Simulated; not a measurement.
**LiH: a jump into a vacancy on the Li sites**

Aim: for LiH, estimate the barrier for vacancy migration on the Li sites.

Method: DFT PBE, scalar-relativistic, plane waves, PAW.

2 further runs of the same task are left out: 2 set aside as unsound or not needed.

## (1) The system as given

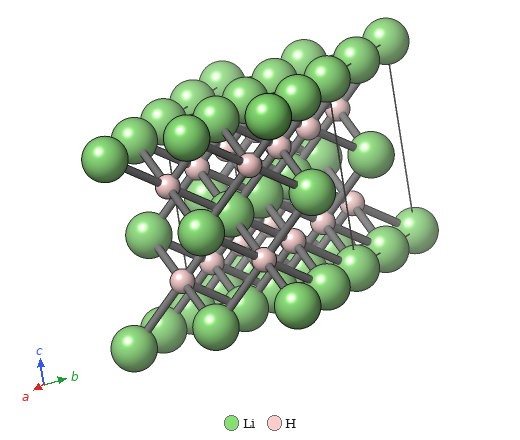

Start, viewed slightly off an axis; lithium green, hydrogen pink. 2×1×1 cells are drawn. Atoms on the faces are drawn again on the opposite ones.

The input asks for a charge of -1 e on the cell.

Structure file:

```cif
data_structure
_symmetry_space_group_name_H-M 'P 1'
_symmetry_Int_Tables_number 1
_cell_length_a 5.6667
_cell_length_b 5.6667
_cell_length_c 5.6667
_cell_angle_alpha 60.000
_cell_angle_beta 60.000
_cell_angle_gamma 60.000
_cell_volume 128.67
loop_
_atom_site_label
_atom_site_type_symbol
_atom_site_fract_x
_atom_site_fract_y
_atom_site_fract_z
_atom_site_occupancy
Li1 Li 0.00000 0.50000 0.50000 1
Li2 Li 0.50000 0.00000 0.50000 1
Li3 Li 0.50000 0.50000 0.50000 1
Li4 Li 0.00000 0.00000 0.00000 1
Li5 Li 0.00000 0.50000 0.00000 1
Li6 Li 0.50000 0.00000 0.00000 1
Li7 Li 0.50000 0.50000 0.00000 1
H1 H 0.25000 0.75000 0.25000 1
H2 H 0.25000 0.25000 0.25000 1
H3 H 0.75000 0.75000 0.25000 1
H4 H 0.75000 0.25000 0.25000 1
H5 H 0.25000 0.75000 0.75000 1
H6 H 0.25000 0.25000 0.75000 1
H7 H 0.75000 0.75000 0.75000 1
H8 H 0.75000 0.25000 0.75000 1
```

It is built from the cell relaxed beforehand with the same method (8.04 Å³/atom).

## (2) The vacancy and the jump

The supercell lacks one Li atom, at fractional position (0.000, 0.000, 0.500), and holds 15 atoms and a charge of -1 e on a uniform background. Atom 1 (Li), 2.83 Å away, is to jump into the empty site. The cell is fixed.

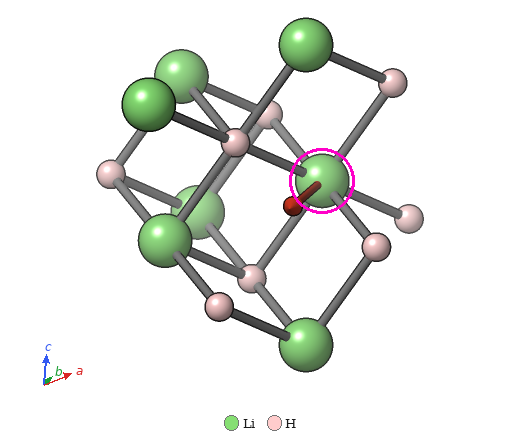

The start: atom 1 is ringed, and the arrow points to the vacancy. Each atom of the cell is drawn once, at one copy chosen for all pictures, so bonds across the cell's faces may be missing.

## (3) Relaxing around the vacancy

Contents of input.yaml:

```yaml
crystal:
  lattice:
    - [0.0, 4.006948338, -4.006948338]
    - [4.006948338, 4.006948338, 0.0]
    - [4.006948338, 0.0, -4.006948338]
  atoms:
    - { symbol: Li, position: [0.0, 0.5, 0.5] }
    - { symbol: Li, position: [0.5, 0.0, 0.5] }
    - { symbol: Li, position: [0.5, 0.5, 0.5] }
    - { symbol: Li, position: [0.0, 0.0, 1.0] }
    - { symbol: Li, position: [0.0, 0.5, 1.0] }
    - { symbol: Li, position: [0.5, 0.0, 1.0] }
    - { symbol: Li, position: [0.5, 0.5, 1.0] }
    - { symbol: H, position: [0.25, 0.75, 0.25] }
    - { symbol: H, position: [0.25, 0.25, 0.25] }
    - { symbol: H, position: [0.75, 0.75, 0.25] }
    - { symbol: H, position: [0.75, 0.25, 0.25] }
    - { symbol: H, position: [0.25, 0.75, 0.75] }
    - { symbol: H, position: [0.25, 0.25, 0.75] }
    - { symbol: H, position: [0.75, 0.75, 0.75] }
    - { symbol: H, position: [0.75, 0.25, 0.75] }
total_charge: -1
basis:
  ecutwfc: 420
kpoints:
  mp_grid: { grid: [4, 4, 4] }
hamiltonian:
  xc: pbe
scf:
  occupations: { method: gaussian, width: 0.05 }
output:
  forces: true
  stress: true
  eigenvalues: true
  write_density: true
  write_potential: true
  elf: true
  volumetric_format: npy
relax:
  adjacent_minimum: "off"
  f_tol: 0.02
  max_steps: 50
```

Started as:

```console
$ dft run input.yaml --threads 4 --pin off --max-ram 9216MiB --backend cpu --events-out ev --progress --plain --runs-dir out
```

The program printed:

```text
Warning: output.stress: scf.convergence.dr2_threshold = 1e-7 eV (the SCF's general default) is looser than the 1.5e-9 eV advised for a printed stress (1e-10 eV for each atom of the cell: 15). What an SCF threshold leaves in a stress goes as its square root, and in the free energy as the threshold itself, and one threshold admits the most on a small cell: of the crystals measured, under no hybrid functional and no lock of the moments, on runs that ended without the residual-converged pass, on stresses that held no estimate of that error, the worst erred by over 100 MPa in a component at 1e-7 eV an atom and by under 5 at 1e-10. Every solve of this run answers to scf.convergence.dr2_threshold, and the tensor of one is reported: a single SCF on the reported geometry and on this run's grids (its basis.xc_grid and basis.ecutrho_ratio typed), with scf.convergence.dr2_threshold at 1.5e-9 eV or tighter, prints it and tightens no other solve. Else set scf.convergence.dr2_threshold to 1.5e-9 eV or tighter. The threshold is an SCF's pass mark: one that does not reach it within its budget of iterations ends unconverged, or closes short of it on a stop that the run arms, and scf.convergence.dr2_threshold's page says what that costs each kind of run
Warning: RAYON_NUM_THREADS=4 ignored (pool sized by the plan → 4); use --threads N
Engine: dft, aarch64-unknown-linux-gnu
Pseudopotentials: kind: paw
Pseudopotential: Li, paw, valence charge 3, recommended cutoff 420 eV (normal), Li.paw
Pseudopotential: H, paw, valence charge 1, recommended cutoff 420 eV (normal), H.paw
Functional definition: PBE
  parameter kappa = 0.804
  parameter beta = 0.06672455060314922
  exchange = pbe_x(kappa = kappa, mu = beta*pi^2/3)
  correlation = pbe_c(beta = beta)
Crystal: 15 atoms, lattice volume = 128.668 Å³
Basis set: ecut = 420 eV, 2565 PW (Γ), exchange–correlation on 80×80×80 points (8 copies of the dense FFT grid, shifted against one another)
Bands: 30, of which v1, the nominal top of the filled ones, is band 15 counted from 1 (14 counted from 0)
Symmetry: 48 space group operations
Space group: Fm-3m (ITA 225), of the structure as read, at distance tolerance 5.0e-5 Å
k-points: 8 of 64
Non-local potential: Li, projectors of the file, l = 0: 3, l = 1: 2, l = 2: 1
Non-local potential: H, projectors of the file, l = 0: 2, l = 1: 1
PAW form: soft (Blöchl's): semilocal exchange-correlation on the pseudo side does not see the compensation charge
PAW one-centre angular grid: Li, 110 points (default); XC on 64 Gauss nodes
PAW one-centre angular grid: H, 110 points (default); XC on 64 Gauss nodes
Initial density: superposition of atomic densities (neutral atoms scaled as one to the charged cell's electrons: chi_scale 0, normalization atom), corrected by the library's trained network
Initial wavefunctions: pseudopotential atomic-orbital guess
Functional: x = pbe(κ = 0.804, μ = 0.2195149727645171), c = pbe(β = 0.06672455060314922)
SCF iter   1: F=—  HF=-1563.259807 eV  |F-HF|=—  |Δ(HF+E_count)|=         —  Δρ=2.33e-2  dr2=4.69e-1  ethr=1.77e-3  ⟨swp⟩=7.0  Hψ=1286  notcnv=0  defer=10
preconditioner: auto → none  [insulator: Δε(μ)=3.204 eV  Ē_g=10.389 eV  σ=0.050 eV  W_gap=1.00  n_scr=14 (ndim 8)  ℏωp=13.1 eV  f_vac=0.000  D(μ)=0.00/eV (n_scr^D=0)  ε∞_Penn≈2.6]
SCF iter   2: F=—  HF=-1563.079851 eV  |F-HF|=—  |Δ(HF+E_count)|=   1.80e-1  Δρ=1.06e-2  dr2=7.89e-2  ethr=1.56e-3  ⟨swp⟩=2.0  Hψ=356  notcnv=0  defer=62
SCF iter   3: F=—  HF=-1563.058435 eV  |F-HF|=—  |Δ(HF+E_count)|=   2.14e-2  Δρ=1.52e-3  dr2=2.04e-3  ethr=2.63e-4  ⟨swp⟩=3.0  Hψ=350  notcnv=0  defer=65
SCF iter   4: F=—  HF=-1563.058376 eV  |F-HF|=—  |Δ(HF+E_count)|=   5.85e-5  Δρ=1.37e-4  dr2=3.33e-5  ethr=6.81e-6  ⟨swp⟩=2.4  Hψ=233  notcnv=0  defer=65
iter 5 did not close the SCF: its close was put off for the readings that it lacked (scf_convergence_deferred on its scf_iter line)
SCF iter   5: F=-1563.058386 eV  HF=-1563.058385 eV  |F-HF|=1.01e-6  |Δ(HF+E_count)|=   9.08e-6  Δρ=2.76e-5  dr2=5.79e-7  ethr=1.11e-7  ⟨swp⟩=2.1  Hψ=243  notcnv=0  defer=65
SCF iter   6: F=-1563.058386 eV  HF=-1563.058386 eV  |F-HF|=6.63e-8  |Δ(HF+E_count)|=   1.05e-6  Δρ=7.38e-6  dr2=4.10e-8  ethr=1.93e-9  ⟨swp⟩=11.2  Hψ=1526  notcnv=0
SCF 1 converged in 6 iterations: F = -1563.058386 eV  dr2 = 4.10e-8
relax step   1: F+E_penalty+E_count = -1563.05838640 eV  Δ(F+E_penalty+E_count) = +0.000e0 eV  max|allowed force component| = 3.284e-1 eV/Å  Δτ_max = 0.0000 Å  (6 SCF iters, dr2 threshold 1.00e-5 eV, accepted)
Initial density: handed on by an earlier stage of this run
Initial wavefunctions: those handed on with the density
iter 1 solved again at ethr=1.12e-3 eV; its pass at ethr=3.10e-3 eV (dr2=3.36e-1 eV) is discarded
SCF iter   1: F=—  HF=-1563.110805 eV  |F-HF|=—  |Δ(HF+E_count)|=         —  Δρ=1.41e-2  dr2=3.40e-1  ethr=1.12e-3  ⟨swp⟩=1.0  Hψ=965  notcnv=0  defer=49
preconditioner: auto → none  [insulator: Δε(μ)=3.165 eV  Ē_g=10.417 eV  σ=0.050 eV  W_gap=1.00  n_scr=14 (ndim 8)  ℏωp=13.1 eV  f_vac=0.002  D(μ)=0.00/eV (n_scr^D=0)  ε∞_Penn≈2.6]
SCF iter   2: F=—  HF=-1563.001621 eV  |F-HF|=—  |Δ(HF+E_count)|=   1.09e-1  Δρ=4.46e-3  dr2=9.00e-3  ethr=1.12e-3  ⟨swp⟩=2.0  Hψ=289  notcnv=0  defer=49
SCF iter   3: F=—  HF=-1563.004174 eV  |F-HF|=—  |Δ(HF+E_count)|=   2.55e-3  Δρ=1.93e-3  dr2=1.68e-3  ethr=3.00e-5  ⟨swp⟩=1.1  Hψ=240  notcnv=0  defer=63
SCF iter   4: F=—  HF=-1563.005026 eV  |F-HF|=—  |Δ(HF+E_count)|=   8.52e-4  Δρ=9.02e-5  dr2=1.11e-5  ethr=5.61e-6  ⟨swp⟩=1.4  Hψ=211  notcnv=0  defer=65
SCF iter   5: F=-1563.005021 eV  HF=-1563.005021 eV  |F-HF|=4.58e-8  |Δ(HF+E_count)|=   4.87e-6  Δρ=8.64e-6  dr2=4.35e-8  ethr=2.25e-8  ⟨swp⟩=13.8  Hψ=1652  notcnv=0
SCF 2 converged in 5 iterations: F = -1563.005021 eV  dr2 = 4.35e-8
relax step   2: F+E_penalty+E_count = -1563.00502111 eV  Δ(F+E_penalty+E_count) = +5.337e-2 eV  max|allowed force component| = 4.587e-1 eV/Å  Δτ_max = 0.1950 Å  (5 SCF iters, dr2 threshold 6.74e-6 eV, rejected (line search))
SCF iter   1: F=—  HF=-1563.174117 eV  |F-HF|=—  |Δ(HF+E_count)|=         —  Δρ=7.36e-3  dr2=8.94e-2  ethr=2.98e-3  ⟨swp⟩=3.1  Hψ=576  notcnv=0  defer=25
preconditioner: auto → none  [insulator: Δε(μ)=3.020 eV  Ē_g=10.332 eV  σ=0.050 eV  W_gap=1.00  n_scr=14 (ndim 8)  ℏωp=13.1 eV  f_vac=0.000  D(μ)=0.00/eV (n_scr^D=0)  ε∞_Penn≈2.6]
SCF iter   2: F=—  HF=-1563.146011 eV  |F-HF|=—  |Δ(HF+E_count)|=   2.81e-2  Δρ=2.51e-3  dr2=2.82e-3  ethr=2.98e-4  ⟨swp⟩=2.0  Hψ=367  notcnv=0  defer=65
SCF iter   3: F=—  HF=-1563.146742 eV  |F-HF|=—  |Δ(HF+E_count)|=   7.31e-4  Δρ=1.01e-3  dr2=4.48e-4  ethr=9.41e-6  ⟨swp⟩=1.4  Hψ=192  notcnv=0  defer=65
SCF iter   4: F=—  HF=-1563.146958 eV  |F-HF|=—  |Δ(HF+E_count)|=   2.16e-4  Δρ=4.55e-5  dr2=2.47e-6  ethr=1.49e-6  ⟨swp⟩=1.0  Hψ=175  notcnv=0  defer=65
SCF iter   5: F=—  HF=-1563.146923 eV  |F-HF|=—  |Δ(HF+E_count)|=   3.55e-5  Δρ=5.51e-6  dr2=2.28e-8  ethr=3.33e-10  ⟨swp⟩=12.5  Hψ=1441  notcnv=0
SCF iter   6: F=-1563.146923 eV  HF=-1563.146923 eV  |F-HF|=4.33e-10  |Δ(HF+E_count)|=   9.64e-9  Δρ=7.97e-7  dr2=5.11e-10  ethr=7.60e-11  ⟨swp⟩=4.0  Hψ=834  notcnv=0
SCF 3 converged in 6 iterations: F = -1563.146923 eV  dr2 = 5.11e-10
relax step   3: F+E_penalty+E_count = -1563.14692282 eV  Δ(F+E_penalty+E_count) = -8.854e-2 eV  max|allowed force component| = 2.613e-2 eV/Å  Δτ_max = 0.0951 Å  (6 SCF iters, accepted)
SCF iter   1: F=—  HF=-1563.147576 eV  |F-HF|=—  |Δ(HF+E_count)|=         —  Δρ=4.55e-4  dr2=3.38e-4  ethr=1.16e-5  ⟨swp⟩=2.0  Hψ=454  notcnv=0  defer=43
preconditioner: auto → none  [insulator: Δε(μ)=3.041 eV  Ē_g=10.338 eV  σ=0.050 eV  W_gap=1.00  n_scr=14 (ndim 8)  ℏωp=13.1 eV  f_vac=0.000  D(μ)=0.00/eV (n_scr^D=0)  ε∞_Penn≈2.6]
SCF iter   2: F=—  HF=-1563.147465 eV  |F-HF|=—  |Δ(HF+E_count)|=   1.11e-4  Δρ=1.56e-4  dr2=1.07e-5  ethr=1.13e-6  ⟨swp⟩=1.8  Hψ=312  notcnv=0  defer=43
SCF iter   3: F=—  HF=-1563.147435 eV  |F-HF|=—  |Δ(HF+E_count)|=   3.00e-5  Δρ=6.20e-5  dr2=1.66e-6  ethr=3.56e-8  ⟨swp⟩=1.5  Hψ=196  notcnv=0  defer=43
SCF iter   4: F=-1563.147436 eV  HF=-1563.147436 eV  |F-HF|=2.12e-9  |Δ(HF+E_count)|=   8.38e-7  Δρ=1.63e-6  dr2=3.66e-9  ethr=3.33e-10  ⟨swp⟩=9.5  Hψ=1247  notcnv=0
SCF 4 converged in 4 iterations: F = -1563.147436 eV  dr2 = 3.66e-9
relax step   4: F+E_penalty+E_count = -1563.14743603 eV  Δ(F+E_penalty+E_count) = -5.132e-4 eV  max|allowed force component| = 1.288e-3 eV/Å  Δτ_max = 0.0062 Å  (4 SCF iters, accepted)
SCF converged after 4 iterations
Free energy (F): -1563.147436 eV
Harris-Foulkes:  -1563.147436 eV  (|F-HF|=2.12e-9)
Internal energy: -1563.147436 eV  (E = F + TS)
E sigma→0 (E₀):  -1563.147436 eV
Fermi energy:    1.989278 eV
--- Per-component energies (eV) ---
  E_band       = -652.921597
  E_kinetic    = 272.610791
  E_local      = -954.822015  (includes V_loc(G=0)·N_el)
  E_nonlocal   = -220.163676
  E_hartree    = 273.474680
  E_xc         = -157.345155
  E_vxc        = -203.196717  (∫ρ·V_xc dr)
  E_paw        = -151.504471  (= ΣΔE_a)
  E_vpaw       = -94.290033  (= ΣTr[D̂ρ^β])
  E_aug_tail   = -0.009587  (compensation charges beyond the density's cutoff)
  E_ewald      = -625.388003
  E_smearing   = -0.000000  (= −TS)
  E_closure    = -0.000000  (closes the sum)
  E_deformation_potential = -10.841801  (in the stress; not in F)
  Σ components = -1563.147436   (vs F -1563.147436, Δ=0.00e0)
--- Forces (eV/Å), atoms counted from 1 ---
  atom   1  Li     0.00000000    -0.00000000    -0.00000000
  atom   2  Li     0.00000000     0.00000000    -0.00000000
  atom   3  Li     0.00000000    -0.00000000     0.00000000
  atom   4  Li     0.00000000    -0.00000000     0.00000000
  atom   5  Li     0.00000000     0.00000000    -0.00000000
  atom   6  Li     0.00000000    -0.00000000    -0.00000000
  atom   7  Li     0.00000000    -0.00000000    -0.00000000
  atom   8  H      0.00128824     0.00000000    -0.00000000
  atom   9  H      0.00000000    -0.00128824    -0.00000000
  atom  10  H      0.00000000    -0.00000000    -0.00000000
  atom  11  H      0.00000000    -0.00000000    -0.00128824
  atom  12  H      0.00000000     0.00000000     0.00128824
  atom  13  H      0.00000000     0.00000000     0.00000000
  atom  14  H      0.00000000     0.00128824     0.00000000
  atom  15  H     -0.00128824    -0.00000000    -0.00000000
  max |Σ_I F_I| component: 6.60e-19 eV/Å
--- Stress (GPa, compression-positive) ---
       -8.538423      -0.000000       0.000000
        0.000000      -8.538423      -0.000000
        0.000000       0.000000      -8.538423
  P = ⅓ Tr σ = -8.5384 GPa (-85.384 kbar)
--- Band table (eV; the first three rows and the last of 8) ---
  k-point 0: bands = ["-44.4300", "-44.3984", "-44.3984", "-44.3984", "-44.3844", "-44.3844", "-43.6385", "-5.2588", "-2.8914", "-2.1370", "-2.1370", "-2.1370", "-0.1176", "0.4681", "0.4681", "3.5108", "3.5108", "3.5108", "5.0262", "5.0262", "5.0262", "5.2508", "10.9626", "10.9626", "10.9626", "11.6870", "11.6870", "11.6870", "13.5962", "14.1346"]
  k-point 1: bands = ["-44.4253", "-44.4030", "-44.3964", "-44.3964", "-44.3865", "-44.3865", "-43.6386", "-4.9783", "-3.1380", "-2.3495", "-1.9424", "-1.9424", "-0.7877", "-0.1748", "-0.1748", "4.4981", "4.5309", "4.5309", "5.2645", "5.2645", "5.6451", "6.6543", "9.6796", "9.6796", "9.8510", "11.3805", "11.6007", "11.9009", "11.9009", "12.1397"]
  k-point 2: bands = ["-44.4142", "-44.4140", "-44.3914", "-44.3914", "-44.3914", "-44.3914", "-43.6388", "-4.2578", "-4.0899", "-1.9305", "-1.6351", "-1.5994", "-1.5994", "-0.8259", "-0.8259", "5.4152", "5.4152", "5.4482", "5.7844", "5.7844", "6.9315", "8.7675", "8.9610", "9.4572", "9.4572", "9.5425", "9.5425", "9.8289", "10.4915", "12.4280"]
  k-point 7: bands = ["-44.4096", "-44.4096", "-44.3991", "-44.3989", "-44.3883", "-44.3883", "-43.6388", "-3.5244", "-3.5244", "-3.5098", "-2.9602", "-1.0509", "-1.0509", "-0.9256", "-0.4989", "5.6900", "6.0866", "6.6287", "6.6287", "6.7697", "6.7697", "6.8561", "7.3001", "9.1678", "9.7748", "9.7748", "10.2764", "10.5326", "10.8808", "11.4909"]
--- Relaxed structure (4 steps of the walk, 3 accepted, 0 SCFs on fresh bases) ---
  F+E_penalty+E_count = -1563.14743603 eV   max|allowed force component| = 1.288e-3 eV/Å
  atoms:
    - { symbol: Li, position: [0.0, 0.5, 0.5] }
    - { symbol: Li, position: [0.5, 0.0, 0.5] }
    - { symbol: Li, position: [0.5, 0.5, 0.5] }
    - { symbol: Li, position: [0.0, 0.0, 1.0] }
    - { symbol: Li, position: [0.0, 0.5, 1.0] }
    - { symbol: Li, position: [0.5, 0.0, 1.0] }
    - { symbol: Li, position: [0.5, 0.5, 1.0] }
    - { symbol: H, position: [0.2610827902840461, 0.738917209715954, 0.23891720971595393] }
    - { symbol: H, position: [0.2610827902840462, 0.26108279028404624, 0.23891720971595382] }
    - { symbol: H, position: [0.75, 0.75, 0.25] }
    - { symbol: H, position: [0.7389172097159539, 0.26108279028404613, 0.23891720971595387] }
    - { symbol: H, position: [0.26108279028404624, 0.7389172097159538, 0.7610827902840462] }
    - { symbol: H, position: [0.25, 0.25, 0.75] }
    - { symbol: H, position: [0.7389172097159538, 0.7389172097159538, 0.7610827902840462] }
    - { symbol: H, position: [0.7389172097159538, 0.26108279028404624, 0.7610827902840462] }
```

Wall time 2.4 s (4 threads of Arm Neoverse V1, shared host); peak memory 0.41 GiB.

Step by step:

| step | E - E(step 1) (eV/cell) | largest force component (eV/Å) |
| --- | --- | --- |
| 1 | 0.0000 | 0.3284 |
| 2 | 0.0534 | 0.4587 |
| 3 | -0.0885 | 0.0261 |
| 4 | -0.0891 | 0.0013 |

Step 1 is the start. Step 2 was tried and not accepted.

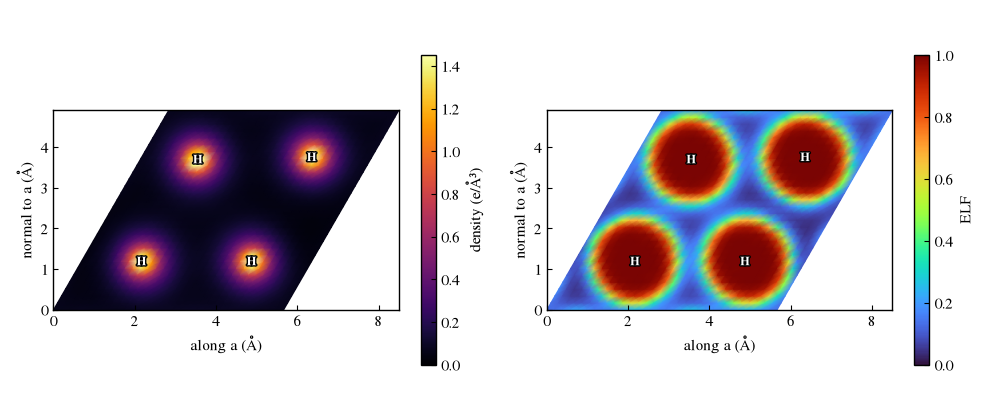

Density (left) and ELF (right) in a lattice plane of the grid's cell (edges 5.67 and 5.67 Å, at 0.250 of the third edge), which holds H. Only atoms in the plane are labelled; the density scale stops at 1.45 e/Å³. Both are smooth fields of the valence electrons: close to the nuclei they are not physical.

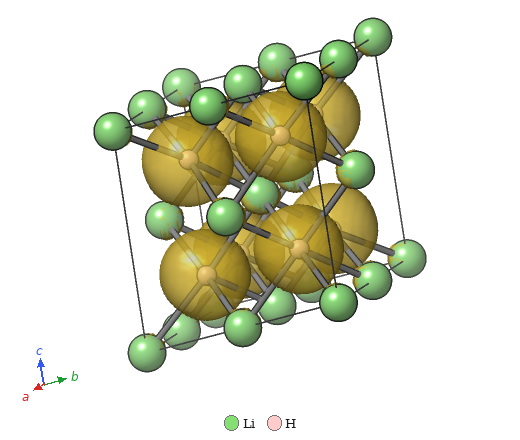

Surface of ELF = 0.85, drawn in one cell.

The highest ELF values outside the cores: 1.00 at H.

(Part 1 of 4 ends here.)
